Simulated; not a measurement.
# NaNiO2: which magnetic order is lowest

Aim: find out whether NaNiO2 carries moments, and which collinear order costs least.

Method: PBEsol with U = 6 eV on Ni d; plane-wave spin-polarised DFT, collinear, default PAW files, self-consistent single point.

**Measured values to reproduce.**

“Ordering and Spin Waves in NaNiO2 : A Stacked Quantum Ferromagnet” (2004, arxiv:cond-mat/0409727) reports for NaNiO2, monoclinic Jahn-Teller distorted layered structure, by neutron diffraction (30 g polycrystalline, solid-state synthesis in O2): moment (ordered moment per Ni, approximate) about 1 μB [only stated as consistent with modelling of very weak magnetic Bragg peaks; no refined …].

### 1. Set-up

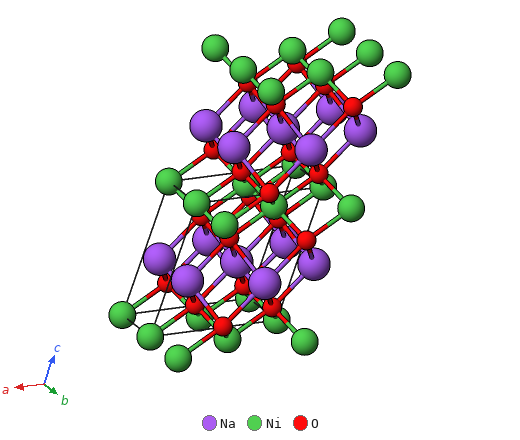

Start, viewed from a free direction; sodium purple, nickel green, oxygen red. 1×2×2 cells are drawn. This picture shows the conventional cell, with its axes. Some periodic images of atoms are drawn too.

### 2. Start 1: ferro +

The first start has every moment pointing the same way.

File input.yaml:

```yaml
crystal:
  lattice:
    - [2.665, -1.43, 0.0]
    - [2.665, 1.43, 0.0]
    - [-1.9576592612, 0.0, 5.2359975379]
  atoms:
    - { symbol: Na, position: [0.5, 0.5, 0.5] }
    - { symbol: Ni, position: [0.0, 0.0, 0.0], spin: 2.0 }
    - { symbol: O, position: [0.278, 0.278, 0.795] }
    - { symbol: O, position: [0.722, 0.722, 0.205] }
magnetization:
  spin_polarized: true
kpoints:
  mp_grid: { grid: [12, 12, 6] }
hamiltonian:
  xc: pbesol
  hubbard: { sites: [{ species: Ni, l: d, u_eff: 6.0 }] }
scf:
  occupations: { method: fermi_dirac, width: 0.05 }
checkpoint:
  write: ground.run
  compress: false
  write_wavefunctions: false
  write_every: 100000
```

The run is started by

```sh
> dft run input.yaml --threads 4 --pin off --max-ram 8192MiB --backend cpu --events-out ev --progress --plain --runs-dir out
```

Numbers of over 12 decimals in the logs are rounded to 6 here.

The program printed:

```text
Na: projections on atomic orbitals take those of the free atom [He] 2s2 2p6 3s1, of charge +0.00 (hamiltonian.pseudopotentials.projection_atoms); the dataset's partial waves leave at most 1.8e-8 of an orbital's norm unspanned inside its sphere
Ni: projections on atomic orbitals take those of the free atom [Ne] 3s2 3p6 3d8 4s2, of charge +0.00 (hamiltonian.pseudopotentials.projection_atoms); the dataset's partial waves leave at most 1.6e-6 of an orbital's norm unspanned inside its sphere
O: projections on atomic orbitals take those of the free atom [He] 2s2 2p4, of charge +0.00 (hamiltonian.pseudopotentials.projection_atoms); the dataset's partial waves leave at most 1.9e-8 of an orbital's norm unspanned inside its sphere
Engine: dft, aarch64-unknown-linux-gnu
Pseudopotentials: kind: paw
Pseudopotential: Na, paw, valence charge 9, recommended cutoff 420 eV (normal), Na.paw
Pseudopotential: Ni, paw, valence charge 18, recommended cutoff 420 eV (normal), Ni.paw
Pseudopotential: O, paw, valence charge 6, recommended cutoff 420 eV (normal), O.paw
Functional definition: PBEsol
  exchange = pbesol_x
  correlation = pbesol_c
Crystal: 4 atoms, lattice volume = 39.908 Å³
Basis set: ecut = 420 eV, 775 PW (Γ)
Bands: 25, of which v1, the nominal top of the filled ones, is band 20 counted from 1 (19 counted from 0)
Symmetry: 4 space group operations
Space group: C2/m (ITA 12), of the structure as read, at distance tolerance 3.4e-5 Å
Magnetic group: BNS 12.58 (UNI 65), of the structure as read, at distance tolerance 3.4e-5 Å
k-points: 242 of 864
Non-local potential: Na, projectors of the file, l = 0: 3, l = 1: 2, l = 2: 1
Non-local potential: Ni, projectors of the file, l = 0: 3, l = 1: 2, l = 2: 3, l = 3: 1
Non-local potential: O, projectors of the file, l = 0: 2, l = 1: 2, l = 2: 1
PAW form: soft (Blöchl's): semilocal exchange-correlation on the pseudo side does not see the compensation charge
PAW frozen core: Na, regenerated for the run's functional, and the local potential with it (the file was generated under x = pbe(κ = 0.804, μ = 0.219515), c = pbe(β = 0.066725))
PAW frozen core: Ni, regenerated for the run's functional, and the local potential with it (the file was generated under x = pbe(κ = 0.804, μ = 0.219515), c = pbe(β = 0.066725))
PAW frozen core: O, regenerated for the run's functional, and the local potential with it (the file was generated under x = pbe(κ = 0.804, μ = 0.219515), c = pbe(β = 0.066725))
PAW one-centre angular grid: Na, 110 points (default); XC on 64 Gauss nodes
PAW one-centre angular grid: Ni, 590 points (default); XC on 64 Gauss nodes
PAW one-centre angular grid: O, 110 points (default); XC on 64 Gauss nodes
Initial density: superposition of atomic densities (chi_scale 0.1, normalization cell, long waves kept (reshape's long-wave potential 0.10 eV rms))
Starting moments: Σ|m| = 2 μB on 1 of 4 sites
Initial wavefunctions: pseudopotential atomic-orbital guess
Functional: x = pbesol(κ = 0.804, μ = 0.123457), c = pbesol(β = 0.046)
SCF iter   1: F=—  HF=-8401.909054 eV  |F-HF|=—  |Δ(HF+E_count)|=         —  Δρ=2.60e-1 (↑7.69e-2 ↓2.60e-1)  dr2=3.13e1  dr2_m=4.00e0  M=0.916 μB ∫|m|=0.929 μB  β_m=0.30  ethr=3.10e-3  ⟨swp⟩=5.2  Hψ=46650  notcnv=0
preconditioner: auto → Kerker (q_TF=auto, 2.718 Å⁻¹)  [metal: Δε(μ)=0.004 eV  Ē_g=17.821 eV  σ=0.050 eV  W_gap=0.02  n_scr=16 (ndim 8)  ℏωp=31.7 eV  f_vac=0.000  D(μ)=2.58/eV (n_scr^D=28)]
spin=Collinear: Kerker preconditioning applied to the charge; magnetization (m = ρ↑ − ρ↓) channel mixes plain (no charge-response kernel on spin).
SCF iter   2: F=—  HF=-8398.635641 eV  |F-HF|=—  |Δ(HF+E_count)|=    3.27e0  Δρ=5.77e-2 (↑5.77e-2 ↓5.34e-2)  dr2=1.97e0  dr2_m=1.93e-1  M=1.400 μB ∫|m|=1.458 μB  β_m=0.30  ethr=3.10e-3  ⟨swp⟩=3.3  Hψ=31027  notcnv=0  defer=70
SCF iter   3: F=—  HF=-8398.914058 eV  |F-HF|=—  |Δ(HF+E_count)|=   2.78e-1  Δρ=4.60e-2 (↑3.91e-2 ↓4.60e-2)  dr2=6.69e-1  dr2_m=3.44e-1  M=1.000 μB ∫|m|=1.240 μB  β_m=0.30  ethr=3.10e-3  ⟨swp⟩=2.7  Hψ=24150  notcnv=0  defer=259
SCF iter   4: F=—  HF=-8399.236945 eV  |F-HF|=—  |Δ(HF+E_count)|=   3.23e-1  Δρ=2.34e-2 (↑2.01e-2 ↓2.34e-2)  dr2=1.50e-1  dr2_m=1.40e-1  M=1.000 μB ∫|m|=1.302 μB  β_m=1.00  ethr=1.71e-3  ⟨swp⟩=2.7  Hψ=27534  notcnv=0  defer=297
SCF iter   5: F=—  HF=-8399.471831 eV  |F-HF|=—  |Δ(HF+E_count)|=   2.35e-1  Δρ=1.90e-2 (↑1.30e-2 ↓1.90e-2)  dr2=4.50e-1  dr2_m=7.72e-3  M=1.000 μB ∫|m|=1.364 μB  β_m=1.00  ethr=3.86e-4  ⟨swp⟩=2.6  Hψ=23854  notcnv=0  defer=297
SCF iter   6: F=—  HF=-8399.587523 eV  |F-HF|=—  |Δ(HF+E_count)|=   1.16e-1  Δρ=6.30e-3 (↑6.30e-3 ↓5.64e-3)  dr2=6.68e-2  dr2_m=4.78e-4  M=1.000 μB ∫|m|=1.380 μB  β_m=1.00  ethr=3.86e-4  ⟨swp⟩=2.9  Hψ=20637  notcnv=0  defer=312
SCF iter   7: F=—  HF=-8399.654068 eV  |F-HF|=—  |Δ(HF+E_count)|=   6.65e-2  Δρ=3.39e-3 (↑2.61e-3 ↓3.39e-3)  dr2=2.54e-2  dr2_m=2.82e-4  M=1.000 μB ∫|m|=1.391 μB  β_m=0.30  ethr=1.71e-4  ⟨swp⟩=2.2  Hψ=21408  notcnv=0  defer=322
Mixer restart at iter 7: flushing history
spin-set hold released at iteration 7 (site moments contracting): the magnetisation degrees of freedom join the quasi-Newton model from the next iteration; the mixer history was flushed
SCF iter   8: F=—  HF=-8399.700093 eV  |F-HF|=—  |Δ(HF+E_count)|=   4.60e-2  Δρ=3.29e-3 (↑1.90e-3 ↓3.29e-3)  dr2=2.13e-2  dr2_m=8.02e-4  M=1.000 μB ∫|m|=1.403 μB  β_m=0.65  ethr=6.51e-5  ⟨swp⟩=1.9  Hψ=12846  notcnv=0  defer=320
SCF iter   9: F=—  HF=-8399.754226 eV  |F-HF|=—  |Δ(HF+E_count)|=   5.41e-2  Δρ=3.24e-3 (↑1.51e-3 ↓3.24e-3)  dr2=1.18e-2  dr2_m=1.42e-3  M=1.000 μB ∫|m|=1.448 μB  β_m=0.82  ethr=5.47e-5  ⟨swp⟩=2.1  Hψ=19269  notcnv=0  defer=319
[...]
SCF iter  11: F=—  HF=-8399.752818 eV  |F-HF|=—  |Δ(HF+E_count)|=   4.01e-3  Δρ=1.32e-3 (↑1.32e-3 ↓5.85e-4)  dr2=1.64e-3  dr2_m=1.60e-4  M=1.000 μB ∫|m|=1.472 μB  β_m=0.80  ethr=3.02e-5  ⟨swp⟩=2.0  Hψ=22938  notcnv=0  defer=319
SCF iter  12: F=—  HF=-8399.752723 eV  |F-HF|=—  |Δ(HF+E_count)|=   9.50e-5  Δρ=9.51e-4 (↑9.51e-4 ↓6.52e-4)  dr2=7.50e-4  dr2_m=5.55e-5  M=1.000 μB ∫|m|=1.485 μB  β_m=0.90  ethr=4.20e-6  ⟨swp⟩=2.0  Hψ=14385  notcnv=0  defer=319
SCF iter  13: F=—  HF=-8399.752708 eV  |F-HF|=—  |Δ(HF+E_count)|=   1.48e-5  Δρ=6.55e-4 (↑3.16e-4 ↓6.55e-4)  dr2=2.74e-4  dr2_m=1.19e-5  M=1.000 μB ∫|m|=1.494 μB  β_m=0.95  ethr=1.92e-6  ⟨swp⟩=2.0  Hψ=16650  notcnv=0  defer=319
SCF iter  14: F=—  HF=-8399.752726 eV  |F-HF|=—  |Δ(HF+E_count)|=   1.76e-5  Δρ=3.91e-4 (↑2.35e-4 ↓3.91e-4)  dr2=9.03e-5  dr2_m=3.56e-6  M=1.000 μB ∫|m|=1.497 μB  β_m=0.88  ethr=7.03e-7  ⟨swp⟩=2.3  Hψ=18788  notcnv=0  defer=319
SCF iter  15: F=—  HF=-8399.752715 eV  |F-HF|=—  |Δ(HF+E_count)|=   1.02e-5  Δρ=9.95e-5 (↑9.95e-5 ↓3.38e-5)  dr2=3.85e-6  dr2_m=1.06e-6  M=1.000 μB ∫|m|=1.500 μB  β_m=0.94  ethr=2.31e-7  ⟨swp⟩=2.0  Hψ=16456  notcnv=0  defer=319
SCF iter  16: F=—  HF=-8399.752718 eV  |F-HF|=—  |Δ(HF+E_count)|=   2.33e-6  Δρ=6.86e-5 (↑6.86e-5 ↓2.17e-5)  dr2=3.11e-6  dr2_m=3.50e-7  M=1.000 μB ∫|m|=1.502 μB  β_m=0.97  ethr=9.88e-9  ⟨swp⟩=2.4  Hψ=18972  notcnv=0  defer=319
SCF iter  17: F=—  HF=-8399.752718 eV  |F-HF|=—  |Δ(HF+E_count)|=   3.86e-7  Δρ=3.17e-5 (↑1.12e-5 ↓3.17e-5)  dr2=4.73e-7  dr2_m=9.99e-8  M=1.000 μB ∫|m|=1.503 μB  β_m=0.97  ethr=7.99e-9  ⟨swp⟩=2.5  Hψ=18574  notcnv=0  defer=319
iter 18 met the thresholds in force, and the SCF goes on: an eigenvalue changes by 1.30 meV, over its tolerance of 0.50 meV (output.eigenvalues, Limitations)
SCF iter  18: F=-8399.752718 eV  HF=-8399.752718 eV  |F-HF|=4.77e-8  |Δ(HF+E_count)|=   6.19e-8  Δρ=1.28e-5 (↑6.69e-6 ↓1.28e-5)  dr2=9.65e-8  dr2_m=7.08e-9  M=1.000 μB ∫|m|=1.503 μB  β_m=0.99  ethr=2.56e-10  ⟨swp⟩=1.4  Hψ=33575  notcnv=0
SCF iter  19: F=-8399.752718 eV  HF=-8399.752718 eV  |F-HF|=1.68e-9  |Δ(HF+E_count)|=   1.22e-8  Δρ=2.94e-6 (↑1.97e-6 ↓2.94e-6)  dr2=6.67e-9  dr2_m=4.64e-10  M=1.000 μB ∫|m|=1.503 μB  ethr=2.47e-10  ⟨swp⟩=1.0  Hψ=32238  notcnv=0
SCF 1 converged in 19 iterations: F = -8399.752718 eV  dr2 = 6.67e-9
  greatest PAW one-centre occupation: 1.001 electrons in one spin orbital (limit 2), on the Ni atom at site 1 (counted from 0), in its partial waves of l = 1
SCF converged after 19 iterations
an eigenvalue changed by more than its tolerance at an iteration that met the thresholds in force, so the SCF went on 1 time: the last check found none over its tolerance
Magnetization: 1.0000 μB (20.0000 up, 19.0000 down)
Absolute magnetization: 1.5101 μB (∫|ρ↑−ρ↓|, with the PAW one-centre terms)
Spin contamination: 0.1615 ħ² per cell (⟨S²⟩ above its minimum at these occupations)
Per-site moments (μB) at R_I (Å): [(0.000988668, 0.945011), (1.148702, 0.805007), (-0.090981, 0.805007), (-0.090981, 0.805007)]
Free energy (F): -8399.752718 eV
Harris-Foulkes:  -8399.752718 eV  (|F-HF|=1.68e-9)
Internal energy: -8399.749544 eV  (E = F + TS)
E sigma→0 (E₀):  -8399.751131 eV
Entropy (-TS):   -0.003175 eV (-0.794 meV/atom)
Fermi energy:    8.804444 eV
--- Per-component energies (eV) ---
  E_band       = -611.519677
  E_kinetic    = 744.769162
  E_local      = -6192.040576  (includes V_loc(G=0)·N_el)
  E_nonlocal   = 848.124838
  E_hartree    = 2488.030673
  E_xc         = -267.211527
  E_vxc        = -344.206182  (∫ρ·V_xc dr)
  E_hubbard    = 1.833643  (on-site DFT+U / exact-exchange correction)
  E_vhub       = -21.005147  (the Hubbard potential's part of the band-sum identity)
  E_paw        = -2147.762294  (= ΣΔE_a)
  E_vpaw       = -623.224548  (= ΣTr[D̂ρ^β])
  E_aug_tail   = 0.005088  (compensation charges beyond the density's cutoff)
  E_ewald      = -3875.821109
  E_core_change = 0.322558  (= ΣΔE_core)
  E_smearing   = -0.003175  (= −TS)
  E_closure    = -0.000000  (closes the sum)
  Σ components = -8399.752718   (vs F -8399.752718, Δ=0.00e0)
Occupation matrices written to <dir>
```

Elapsed: 14 s, on 4 threads of Arm Neoverse V2, shared host; peak memory 0.67 GiB.

Site moment by atom:

```csv
atom,site moment (μB)
Na1,0.00
Ni2,1.15
O3,-0.09
O4,-0.09
```

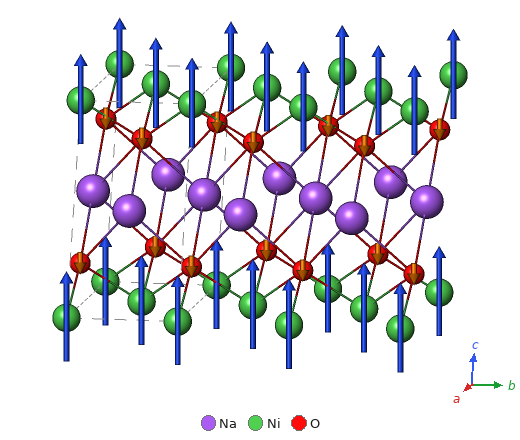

Site moment as arrows, the longest 1.15 μB. Up and down stand for the sign. Arrows give size and sign along the axis of quantisation, drawn up and down the page. Each arrow also spans its atom, so small moments look longer than they are. The two directions have two colours. 1×3×1 conventional cells are drawn. Some periodic images of atoms are drawn too.

The run ends ferromagnetic, with moments up to 1.15 μB.

### 3. Start 2: antiferro q=(0,1/2,0) +−

Wavevectors q are in fractions of the reciprocal vectors of the first cell as typed.

Opposed moments come next; the k mesh has the same density, so that energies compare.

To compare like with like, the orbital state of the lowest run so far is carried over.

The cell is doubled to 8 atoms to hold this order.

File input.yaml:

```yaml
crystal:
  lattice:
    - [2.665, -1.43, 0.0]
    - [5.33, 2.86, 0.0]
    - [-1.9576592612, 0.0, 5.2359975379]
  atoms:
    - { symbol: Na, position: [0.5, 0.25, 0.5] }
    - { symbol: Na, position: [0.5, 0.75, 0.5] }
    - { symbol: Ni, position: [0.0, 0.0, 0.0], spin: 2.0 }
    - { symbol: Ni, position: [0.0, 0.5, 0.0], spin: -2.0 }
    - { symbol: O, position: [0.278, 0.139, 0.795] }
    - { symbol: O, position: [0.278, 0.639, 0.795] }
    - { symbol: O, position: [0.722, 0.361, 0.205] }
    - { symbol: O, position: [0.722, 0.861, 0.205] }
magnetization:
  spin_polarized: true
kpoints:
  mp_grid: { grid: [12, 6, 6] }
hamiltonian:
  xc: pbesol
  hubbard:
    occupation_matrices:
      a1_more:
        matrix:
          - [0.9975, -0.0013, 0.0, -0.0003, 0.0]
          - [-0.0013, 0.9918, 0.0, -0.004, 0.0]
          - [0.0, 0.0, 0.8031, 0.0, 0.1278]
          - [-0.0003, -0.004, 0.0, 0.9945, 0.0]
          - [0.0, 0.0, 0.1278, 0.0, 0.9137]
      a1_less:
        matrix:
          - [0.9949, 0.0311, 0.0, 0.0251, 0.0]
          - [0.0311, 0.5145, 0.0, -0.3858, 0.0]
          - [0.0, 0.0, 0.5563, 0.0, 0.3176]
          - [0.0251, -0.3858, 0.0, 0.6891, 0.0]
          - [0.0, 0.0, 0.3176, 0.0, 0.7683]
    sites:
      - { site: 2, l: d, u_eff: 6.0, starting_ns: [{ spin: up, occupation_matrix: a1_more }, { spin: down, occupation_matrix: a1_less }] }
      - { site: 3, l: d, u_eff: 6.0, starting_ns: [{ spin: up, occupation_matrix: a1_less }, { spin: down, occupation_matrix: a1_more }] }
scf:
  occupations: { method: fermi_dirac, width: 0.05 }
  lower_state_search: "off"
checkpoint:
  write: ground.run
  compress: false
  write_wavefunctions: false
  write_every: 100000
```

The program printed:

```text
[...]
Crystal: 8 atoms, lattice volume = 79.816 Å³
Basis set: ecut = 420 eV, 1561 PW (Γ)
Bands: 50, of which v1, the nominal top of the filled ones, is band 39 counted from 1 (38 counted from 0)
Symmetry: 2 space group operations
[...]
k-points: 220 of 432
[...]
Starting moments: Σ|m| = 4 μB on 2 of 8 sites
Starting magnetic order: antiferromagnet; a translation exchanges its spin sublattices: spin-degenerate at every k-point
[...]
the translation (0, 0.5, 0) carries every atom to within crystal.symmetry.tolerance of an atom of its element with the starting moment reversed, but both spin channels are solved: the dense FFT box has an odd point count along it
SCF iter   1: F=—  HF=-16804.317016 eV  |F-HF|=—  |Δ(HF+E_count)|=         —  Δρ=1.47e-1 (↑1.47e-1 ↓1.47e-1)  dr2=3.59e1  dr2_m=4.29e0  M=-0.000 μB ∫|m|=2.110 μB  β_m=0.30  ethr=3.10e-3  ⟨swp⟩=5.9  Hψ=75759  notcnv=0  defer=43
[...]
SCF iter   2: F=—  HF=-16800.048737 eV  |F-HF|=—  |Δ(HF+E_count)|=    4.27e0  Δρ=6.11e-2 (↑6.11e-2 ↓6.11e-2)  dr2=3.53e0  dr2_m=1.01e0  M=0.000 μB ∫|m|=2.804 μB  β_m=0.30  ethr=3.10e-3  ⟨swp⟩=3.4  Hψ=49968  notcnv=0  defer=1170
[...]
spin=Collinear: Resta preconditioning applied to the charge; magnetization (m = ρ↑ − ρ↓) channel mixes plain (no charge-response kernel on spin).
SCF iter   3: F=—  HF=-16799.599123 eV  |F-HF|=—  |Δ(HF+E_count)|=   4.50e-1  Δρ=3.79e-2 (↑3.79e-2 ↓3.79e-2)  dr2=1.22e0  dr2_m=4.73e-1  M=-0.000 μB ∫|m|=2.804 μB  β_m=0.30  ethr=3.10e-3  ⟨swp⟩=2.8  Hψ=37259  notcnv=0  defer=1662
[...]
SCF iter  21: F=-16799.484531 eV  HF=-16799.484531 eV  |F-HF|=1.09e-8  |Δ(HF+E_count)|=   9.08e-9  Δρ=2.62e-6 (↑2.45e-6 ↓2.62e-6)  dr2=1.33e-8  dr2_m=4.55e-10  M=0.000 μB ∫|m|=2.849 μB  ethr=7.50e-11  ⟨swp⟩=1.0  Hψ=52780  notcnv=0
SCF 1 converged in 21 iterations: F = -16799.484531 eV  dr2 = 1.33e-8
[...]
SCF converged after 21 iterations
Magnetization: 0.0000 μB (39.0000 up, 39.0000 down)
Absolute magnetization: 2.8644 μB (∫|ρ↑−ρ↓|, with the PAW one-centre terms)
[...]
Per-site moments (μB) at R_I (Å): [(-3.2183964435876505e-8, 0.945011), (-3.218396422693389e-8, 0.945011), (1.103737, 0.805007), (-1.103735, 0.805007), (0.063469, 0.805007), (-0.063469, 0.805007), (-0.063469, 0.805007), (0.063469, 0.805007)]
Free energy (F): -16799.484531 eV
[...]
Internal energy: -16799.481279 eV  (E = F + TS)
E sigma→0 (E₀):  -16799.482905 eV
Entropy (-TS):   -0.003252 eV (-0.406 meV/atom)
Fermi energy:    8.789307 eV
[...]
--- Specified on-site occupations, and those of the state reported ---
  electrons in the specified blocks: 16.4474 specified, 16.4519 found
  site 2 (l=d) ↑: largest change of an orbital's occupation 0.0285; electrons 4.7006 specified, 4.6789 found; spectral distance 0.0266
  site 3 (l=d) ↓: largest change of an orbital's occupation 0.0285; electrons 4.7006 specified, 4.6789 found; spectral distance 0.0266
[...]
Occupation matrices written to <dir>
```

It took 52 s on 4 threads; peak memory 1.5 GiB; 3.4 min of CPU time.

Site moment by atom:

```csv
atom,site moment (μB)
Na1,0.00
Na2,0.00
Ni3,1.10
Ni4,-1.10
O5,0.06
O6,-0.06
O7,-0.06
O8,0.06
```

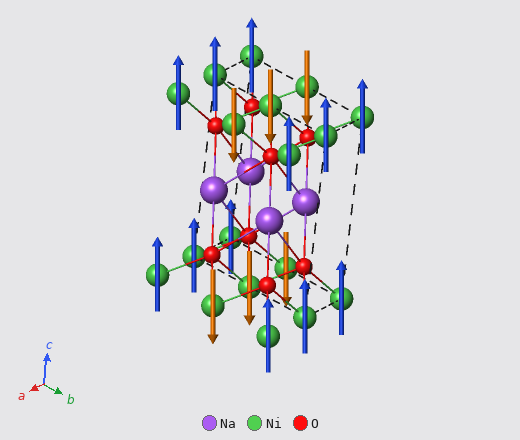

Site moment as arrows, the longest 1.10 μB. Up and down stand for the sign. Arrows give size and sign along the axis of quantisation, drawn up and down the page. The two directions have two colours. Bonds to atoms that aren't drawn are left out. 2×1×1 cells are drawn. Some periodic images of atoms are drawn too.

The run ends antiferromagnetic, with moments up to 1.10 μB, 2.61 meV an atom above the first run in free energy.

### 4. Start 3: antiferro q=(0,0,1/2) +−

A self-consistent run from these starting moments shows which magnetic state they lead to.

To compare like with like, the orbital state of the lowest run so far is carried over.

The cell is doubled to 8 atoms to hold this order.

This run holds the same structure in another cell (b 6.049 → 3.024 Å, c 5.590 → 11.180 Å).

input.yaml, the sections that differ from step 3:

```yaml
crystal:
  lattice:
    - [2.665, -1.43, 0.0]
    - [2.665, 1.43, 0.0]
    - [-3.9153185224, 0.0, 10.4719950758]
  atoms:
    - { symbol: Na, position: [0.5, 0.5, 0.25] }
    - { symbol: Na, position: [0.5, 0.5, 0.75] }
    - { symbol: Ni, position: [0.0, 0.0, 0.0], spin: 2.0 }
    - { symbol: Ni, position: [0.0, 0.0, 0.5], spin: -2.0 }
    - { symbol: O, position: [0.278, 0.278, 0.3975] }
    - { symbol: O, position: [0.278, 0.278, 0.8975] }
    - { symbol: O, position: [0.722, 0.722, 0.1025] }
    - { symbol: O, position: [0.722, 0.722, 0.6025] }
kpoints:
  mp_grid: { grid: [12, 12, 3] }
# magnetization, hamiltonian, scf, checkpoint: as in step 3
```

The program printed:

```text
[...]
Crystal: 8 atoms, lattice volume = 79.816 Å³
Basis set: ecut = 420 eV, 1543 PW (Γ)
Bands: 50, of which v1, the nominal top of the filled ones, is band 39 counted from 1 (38 counted from 0)
Symmetry: 4 space group operations
[...]
k-points: 121 of 432
[...]
Starting moments: Σ|m| = 4 μB on 2 of 8 sites
[...]
Free energy (F): -16799.499960 eV
[...]
Internal energy: -16799.494650 eV  (E = F + TS)
E sigma→0 (E₀):  -16799.497305 eV
Entropy (-TS):   -0.005311 eV (-0.664 meV/atom)
Fermi energy:    8.832751 eV
[...]
--- Specified on-site occupations, and those of the state reported ---
  electrons in the specified blocks: 16.4474 specified, 16.4483 found
[...]
Occupation matrices written to <dir>
[key lines of the parts left out:]
SCF converged after 17 iterations
Magnetization: -0.0000 μB (39.0000 up, 39.0000 down)
```

The job ended after 25 s (4 threads; peak memory 1 GiB; 99 s of CPU time).

Site moment by atom:

```csv
atom,site moment (μB)
Na1,0.00
Na2,0.00
Ni3,1.14
Ni4,-1.14
O5,0.09
O6,-0.09
O7,-0.09
O8,0.09
```

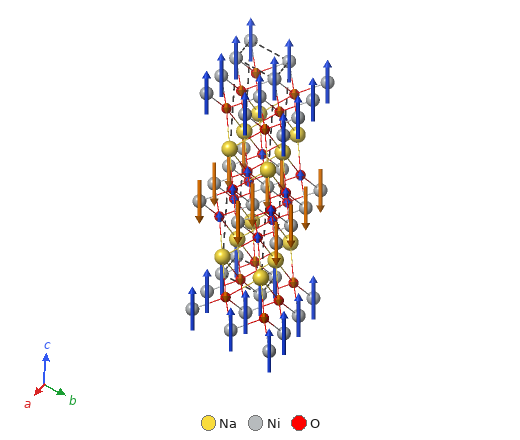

Site moment as arrows, the longest 1.14 μB. Up and down stand for the sign. Arrows give size and sign along the axis of quantisation, drawn up and down the page. Each arrow also spans its atom, so small moments look longer than they are. The two directions have two colours. Bonds to atoms that aren't drawn are left out. 3×2×1 cells are drawn. Some periodic images of atoms are drawn too.

The run ends antiferromagnetic, with moments up to 1.14 μB, 0.685 meV an atom above the first run in free energy.

(Part 1 of 2 ends here.)

[Logs and program files are shortened in this print: banners, set-up blocks, solver, clock and traceback lines can be left out without a mark of their own.]

[Logs are printed without paths, hosts, clocks, repeated set-up lines and the standing remarks that a program may print on its own settings, such as how far it seeks lower states.]

[Hosts, paths, dates, database ids (printed as entryN), source tags and the programs' standing remarks are cut or masked in the printed files.]

[Where a cell is said to come from a database of computed structures, the database is the Materials Project.]
